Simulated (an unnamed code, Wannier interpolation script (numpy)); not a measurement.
# MnAu: Hall response under strain, part 2 of 2

Aim: follow the Hall conductivities of MnAu as the cell is strained.

unnamed code; PBE, plane waves, spinors with spin–orbit coupling; Wannier interpolation.

So far. Step 5 (The state with spin–orbit coupling, the unnamed code): The run ends ferromagnetic, in the typed pattern. Step 6 (Wannier functions): The run wrote the overlaps, projections and energies for the next step.

## (7) Interpolation on dense meshes

Level of this step: Wannier interpolation of PBE plane-wave DFT on spinors with spin-orbit coupling, norm-conserving fully relativistic potentials; rigid bands, intrinsic parts; majority spin along the axis (Wannier interpolation script (numpy)).

The script again builds its own model from the overlaps and sums it.

berry.in reads:

```
seed = w
model = projections
fermi_energy = 17.52073
temperature = 300
threads = 2
electrons = 18
moments = 0.000 0.000 3.649  -0.000 0.000 0.106
meshes = 16 16 16  36 36 36  56 56 56
reduce_mesh = true
outer_window = 8.11 55.67
frozen_window = 8.11 20.52
subspace_iterations = 15
spread_steps = 150
start = atomic
l_leaves_out = 2 5  # p shells of the metals
broadening = 0.1
plane = -0.5 -0.5 -0.0  1 0 0  0 1 0
plane_points = 61
node_window = 0.2
node_mesh = 14
tight_binding_limit = true
bands_file = bands.tsv
path = 0 0 0  0 0.5 0  0.5 0.5 0  0 0 0  0 0 0.5  0 0.5 0.5
check_window = 1.5
```

The run is started by

```sh
$ python berry.py berry.in
```

Numbers of over 12 decimals in the logs are rounded to 6 here.

What it wrote:

```text
Wannier interpolation of Berry-phase quantities

 bands 88, functions 36, k-points 64 (4 4 4), neighbours 6
 states in the outer window: 64 to 71; frozen: 20 to 25
 subspace: Omega_I = 25.3470 A^2 after 15 iterations; least singular value of the projections 8.34e-02; spread descent 39 steps; share on the trial orbitals 0.9873
 total spread 41.2827 A^2
   n      centre (A)                     spread (A^2)
   1    1.5727    1.5727    1.6680     1.4732
   2    1.5727    1.5727    1.6680     1.4777
   3    1.5727    1.5727    1.6680     1.7551
   4    1.5727    1.5727    1.6680     1.8706
   5    1.5727    1.5727    1.6680     1.7188
   6    1.5727    1.5727    1.6680     1.8088
[...]
sums are averaged over 16 operations of the point group (8 with time reversal)
 Fermi level of the model for 18 electrons at 300 K: 17.5434 eV (+23 meV from the typed one)

 bands on the path within 1.5 eV of the Fermi level: miss against the run's own, r.m.s. 14.3 meV, largest 105 meV (668 levels)
 model ready after 8 s

 anomalous Hall conductivity at the Fermi level (S/cm)
   mesh            T = 0: yz          zx          xy    |  T: yz          zx          xy       seconds   points summed
   16   16   16          0.0         0.0       -12.2  |         0.0         0.0      -121.4       4.8      4096
   36   36   36          0.0         0.0       655.9  |         0.0         0.0       -64.1       5.6      4800
   56   56   56          0.0         0.0      -234.9  |         0.0         0.0      -170.7      21.1     18432
 mesh 16 16 16: spin Hall z:xy x:yz y:zx     121.7     246.0     -45.8; orbital     907.4    1020.8     880.9; Nernst   0.000   0.000   1.037
 mesh 36 36 36: spin Hall z:xy x:yz y:zx      56.5     136.0     -74.5; orbital     873.6    1006.4     846.5; Nernst   0.000   0.000   0.764
 mesh 56 56 56: spin Hall z:xy x:yz y:zx      69.3     161.9     -53.5; orbital     921.9    1008.8     867.6; Nernst   0.000   0.000   1.456
 without the off-diagonal position elements, mesh 36 36 36, at T:         0.0         0.0       -51.1
 largest part removed by the averaging on the shifted mesh 16 16 16 (noise of model and mesh): ahc 78, shc 94, ohc 51

 at the Fermi level, T = 300 K: states below 17.998, density of states 1.059 /eV a cell
 anomalous Nernst conductivity yz zx xy (A/(m K)):     0.000     0.000     1.456
 plasma energies xx yy zz (eV):    6.640    6.640    6.489
 spin moment of the model (muB):    0.000    0.000    4.143
 orbital moment about the atoms (muB):   0.0000   0.0000   0.0231
 spin Hall conductivity ((hbar/e) S/cm); rows current, columns field
   x         0.0        0.0        0.0
             0.0        0.0      161.9
             0.0       53.5        0.0
   y         0.0        0.0     -161.9
             0.0        0.0        0.0
           -53.5        0.0        0.0
   z         0.0       69.3        0.0
           -69.3        0.0        0.0
             0.0        0.0        0.0
 orbital (atom-centred) Hall conductivity ((hbar/e) S/cm); rows current, columns field
   x         0.0        0.0        0.0
             0.0        0.0     1008.8
             0.0     -867.6        0.0
   y         0.0        0.0    -1008.8
             0.0        0.0        0.0
           867.6        0.0        0.0
   z         0.0      921.9        0.0
          -921.9        0.0        0.0
             0.0        0.0        0.0
[...]
curvature map on 61 x 61 points: largest |Omega| x y z (A^2)        0.0        0.0       90.8

 touching points of neighbouring bands within 0.2 eV: 24 found (6 s; the search isn't exhaustive)
    k (fractional)              lower band  E-EF (eV)  Chern number
  -0.3392  -0.2106   0.5000       18       0.157 line or unresolved
  -0.2105  -0.3393  -0.5000       18       0.157 line or unresolved
   0.3978   0.3978  -0.2096       18      -0.094       +1
  -0.3978   0.3978   0.2096       18      -0.094       -1
   0.3978  -0.3978   0.2096       18      -0.094       -1
  -0.3267   0.3267   0.3776       18       0.021 line or unresolved
   0.3267  -0.3267   0.3776       18       0.021 line or unresolved
   0.3465  -0.3465  -0.3093       17      -0.168 line or unresolved
  -0.3465   0.3465  -0.3093       17      -0.168 line or unresolved
   0.3267   0.3267  -0.3776       18       0.021 line or unresolved
   0.3267   0.3267   0.3776       18       0.021 line or unresolved
   0.5000  -0.5000   0.0476       19      -0.126       -1
  -0.3465   0.3465   0.3093       17      -0.168 line or unresolved
   0.3465  -0.3465   0.3093       17      -0.168 line or unresolved
  -0.3267  -0.3267  -0.3776       18       0.021 line or unresolved
   0.3267  -0.3267  -0.3776       18       0.021 line or unresolved
  -0.3267   0.3267  -0.3776       18       0.021 line or unresolved
  -0.3465  -0.3465   0.3093       17      -0.168 line or unresolved
  -0.5000   0.5000  -0.0476       19      -0.126       +1
   0.3303  -0.2224   0.5000       18       0.177 line or unresolved
  -0.2224   0.3303   0.5000       18       0.177 line or unresolved
  -0.3978  -0.3978   0.2096       18      -0.094       -1
   0.3978   0.3978   0.2096       18      -0.094       -1
  -0.3978  -0.3978  -0.2096       18      -0.094       +1

 done after 53 s
```

Elapsed: 53 s, on 2 threads of Arm Neoverse V2, shared host; peak memory 0.31 GiB.

Counting electrons on the dense mesh moves the Fermi energy by +23 meV from the typed one; the mesh and smearing of the self-consistent run and the miss of the model all enter. All sums of the script use the moved value.

The model follows the run's bands within 1.5 eV of the Fermi energy to 14 meV r.m.s. and 105 meV at worst, inside the 50 and 400 meV that were set as limits.

On the meshes from coarse to fine the Hall conductivity along the spin axis at 300 K reads -121, -64 and -171 S/cm. The last step changes it by about 62 %, so the sum is not converged.

On the meshes from coarse to fine the spin Hall component z:xy at 300 K reads 122, 56 and 69 (hbar/e) S/cm. The last step changes it by about 18 %, so the sum is not converged.

## (8) The other members

The remaining members follow the same steps, on meshes that follow the cell. Their meshes and the values on the three meshes of the zone sum are listed; a run whose values don't stand shows the reason.

| run | SCF mesh | Wannier mesh | finest sum | net moment (μB) | Hall value where the run is magnetic, else spin Hall, on the three meshes |
| --- | --- | --- | --- | --- | --- |
| axial strain +0.080 | 7×7×6 | 5×5×4 | 55×55×44 | 4.01 | -153, -19, -113 |
| axial strain +0.020 | 7×7×7 | 4×4×4 | 56×56×56 | 4.30 | -317, -199, -234 |
| volume strain -0.060 | 7×7×7 | 4×4×4 | 48×48×48 | 4.20 | -199, -291, -335 |

## (9) Side by side

| run | Hall conductivity along the spin axis (S/cm) | spin Hall conductivity ((hbar/e) S/cm) | miss along the path near the Fermi energy, r.m.s. (eV) | core-minutes |
| --- | --- | --- | --- | --- |
| unstrained | -215 | 110 | 0.0225 | 7.5 |
| axial strain +0.040 | -171 | 69 | 0.0143 | 7.5 |
| axial strain +0.080 | -113 | 143 | 0.0147 | 8.1 |
| axial strain +0.020 | -234 | 78 | 0.00989 | 10 |
| volume strain -0.060 | -335 | 144 | 0.0179 | 7.2 |

The runs together. The anomalous Hall conductivity by shift of the Fermi energy, zero at the neutral filling:

| shift of the Fermi energy (eV) | unstrained (S/cm) | axial strain +0.040 (S/cm) | axial strain +0.080 (S/cm) | axial strain +0.020 (S/cm) | volume strain -0.060 (S/cm) |
| --- | --- | --- | --- | --- | --- |
| -1.50 | 185 | 114 | 499 | 152 | 653 |
| -1.25 | 513 | 737 | 753 | 656 | 345 |
| -1.00 | -6.8 | -88.4 | 331 | -89.7 | -45.8 |
| -0.75 | -225 | -186 | -180 | -200 | -342 |
| -0.50 | -334 | -213 | -137 | -230 | -476 |
| -0.25 | -367 | -107 | -108 | -245 | -601 |
| 0.00 | -215 | -171 | -113 | -234 | -335 |
| 0.25 | -241 | -307 | -240 | -266 | -213 |
| 0.50 | -295 | -341 | -412 | -499 | -268 |
| 0.75 | -419 | -122 | -46.9 | -300 | -233 |
| 1.00 | 146 | 184 | -374 | 370 | 313 |
| 1.25 | 173 | 93.2 | 43 | 77.1 | 187 |
| 1.50 | 33 | 192 | 116 | 226 | -81 |

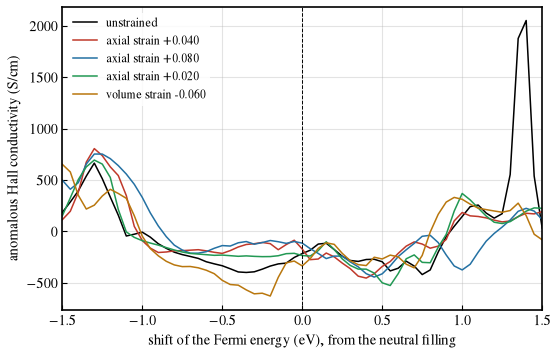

Anomalous Hall conductivity against shift of the Fermi energy.

## (10) Results

| Property | Result |
| --- | --- |
| Hall conductivity along the spin axis, unstrained | -215 S/cm, in doubt |
| Hall conductivity along the spin axis, axial strain +0.040 | -171 S/cm, in doubt |
| Hall conductivity along the spin axis, axial strain +0.080 | -113 S/cm, in doubt |
| Hall conductivity along the spin axis, axial strain +0.020 | -234 S/cm, in doubt |
| Hall conductivity along the spin axis, volume strain -0.060 | -335 S/cm, in doubt |

In words: The Hall conductivity along the spin axis spans -335 to -113, but some of these values are in doubt, so no trend is shown. Atoms moved with the cell and were not relaxed. In doubt for unstrained: the Hall value (not converged in the mesh) and the spin Hall value (not converged in the mesh; on the coarsest mesh the averaging over the point group removed a part that isn't small against it). In doubt for axial strain +0.040: the Hall value (not converged in the mesh) and the spin Hall value (not converged in the mesh; on the coarsest mesh the averaging over the point group removed a part that isn't small against it). In doubt for axial strain +0.080: the Hall value (not converged in the mesh) and the spin Hall value (not converged in the mesh; on the coarsest mesh the averaging over the point group removed a part that isn't small against it). In doubt for axial strain +0.020: the Hall value (not converged in the mesh) and the spin Hall value (not converged in the mesh; on the coarsest mesh the averaging over the point group removed a part that isn't small against it). In doubt for volume strain -0.060: the Hall value (not converged in the mesh). The net moments of the self-consistent runs, an atom, are 2.15 μB (unstrained), 2.04 μB (axial strain +0.040), 2.01 μB (axial strain +0.080), 2.15 μB (axial strain +0.020) and 2.10 μB (volume strain -0.060). The last mesh step of the sums reaches 107 S/cm, and differences under that aren't resolved. The key l_leaves_out is set in some of the runs alone, so the orbital Hall values in their logs rest on different operators. Some of the Wannier steps also ran the program's own minimisation, which adds to their cost and isn't used in the sums. Axial strain changes the main axis by the stated share at fixed volume. Only the intrinsic part is computed; wherever there are carriers, scattering adds side-jump and skew parts of either sign. The typed magnetic state was kept; it was not shown to be the lowest, and a real sample may order otherwise. The cell comes from a database of computed structures and need not be a phase that has been made.

[Logs and program files are shortened in this print: banners, set-up blocks, solver, clock and traceback lines can be left out without a mark of their own.]

[Logs are printed without paths, hosts, clocks, repeated set-up lines and the standing remarks that a program may print on its own settings, such as how far it seeks lower states.]

[Hosts, paths, dates, database ids (printed as entryN), source tags and the programs' standing remarks are cut or masked in the printed files.]

[Where a cell is said to come from a database of computed structures, the database is the Materials Project.]

[Lattice constants of own cells that a recipe calls measured were typed without a cited source.]
